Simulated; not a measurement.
# Magnetic order in a calculation of Fe₃N

Fe₃N, hexagonal, space group P6₃22 (No. 182). Collinear spins, PBEsol. Red arrows stand for moments up, blue ones for moments down; the arrows' direction in space is only a way to draw them. Other atoms are drawn small. Thin lines mark a cell that repeats in the calculation.

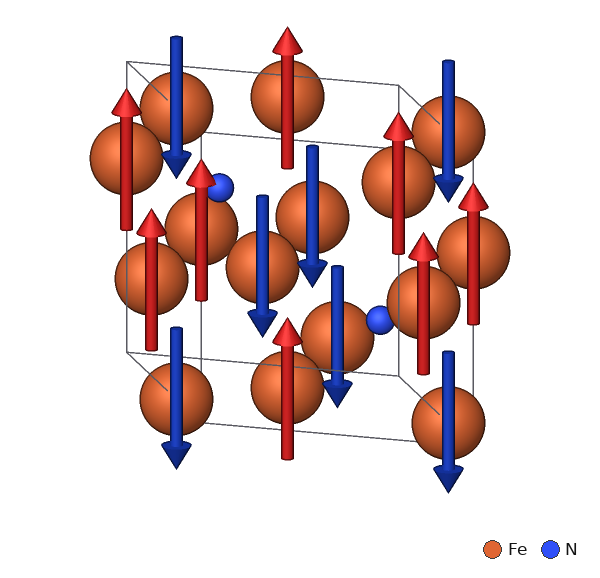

The Fe atoms carry 1.68 to 1.94 μB each, as the program attributes them to the atoms. Counted once each, as many moments point up as down, so the order is antiferromagnetic; the picture shows some atoms more than once. One run doesn't tell whether another order has a lower energy.

Run time: 2.7 min on 4 threads of Arm Neoverse V2, shared host (SCF, PBEsol, spin-polarised, Fe3N, 8 atoms, k-mesh 10×10×8, cutoff 420 eV).
